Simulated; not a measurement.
# Run report: C₂H₃S (charge +1), single-point calculation

System: C₂H₃S, charge +1.
Method: RKS PBE-D4/def2-TZVPP.

The geometry is a minimum found at another level. The geometry comes from this level: PBE0-D4/def2-TZVP.

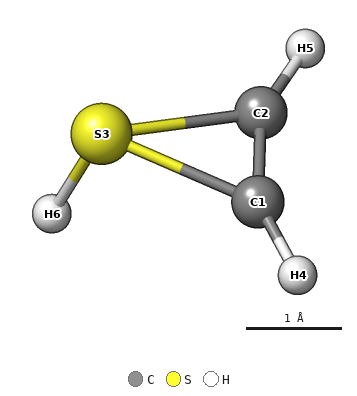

Figure 1. The structure as given in the input (ball-and-stick view, seen at a tilt; atoms are numbered from 1 in the order of the input). Bond lengths as drawn: C–C 1.27 Å, C–H 1.08 Å, C–S 1.81 Å and H–S 1.36 Å.

### The input
```yaml
crystal:
  periodic: [false, false, false]
  atoms:
    - {symbol: C, position_ang: [-0.678236, -0.356523, -0.278533]}
    - {symbol: C, position_ang: [0.258276, 0.424855, -0.646076]}
    - {symbol: S, position_ang: [0.805317, -0.627405, 0.719075]}
    - {symbol: H, position_ang: [-1.660193, -0.803991, -0.322369]}
    - {symbol: H, position_ang: [0.722908, 1.183799, -1.258049]}
    - {symbol: H, position_ang: [0.551929, 0.179274, 1.785952]}
basis:
  gaussian: {orbitals: def2-TZVPP}
total_charge: 1
hamiltonian: {xc: pbe, dispersion: d4}
```

Machine: 2 threads of Arm Neoverse V1, 23 GiB of memory available, shared host.

Command:
```bash
dft run in.yaml --threads 2 --pin off --events-out ev --progress --plain --max-ram 4352MiB
```

### The program's output
```
Functional definition: PBE
  name "PBE"
  cite "Perdew, Burke & Ernzerhof, Phys. Rev. Lett. 77, 3865 (1996) doi:10.1103/PhysRevLett.77.3865"
  parent pbe
  parameter kappa = 0.804
  parameter beta = 0.06672455060314922
  exchange = pbe_x(kappa = kappa, mu = beta*pi^2/3)
  correlation = pbe_c(beta = beta)
821 factors; their error is unknown
mean field evaluation 1: about -12925.4303 eV, gradient 8.3e1 eV
mean field evaluation 2: about -12845.4257 eV, gradient 1.7e2 eV
mean field evaluation 4: about -12940.9923 eV, gradient 1.7e1 eV
mean field evaluation 8: about -12941.7528 eV, gradient 2.3e-1 eV
mean field evaluation 16: about -12941.7372 eV, gradient 3.3e-4 eV
mean field -12941.73721642 eV, -475.6000704787 hartree, gradient 6.0e-5 eV, S^2 0.000000; 0 other end points of the search recorded, 0 dependent functions left out
reference -12941.73724796 eV, -475.6000716381 hartree; 15, 15 occupied and 131, 131 virtual orbitals, 821 factors
Total energy: -12941.82021583 eV, -475.6031206508 hartree
```

### Results in brief

```tsv
quantity	value
outcome	converged
total energy	−12941.8202 eV
mean-field energy	−12941.7372 eV
dispersion energy	−0.0830 eV
SCF solution under orbital rotations	stable
wall time	1.1 s (CPU time 2.2 s)
peak memory	0.14 GiB
```
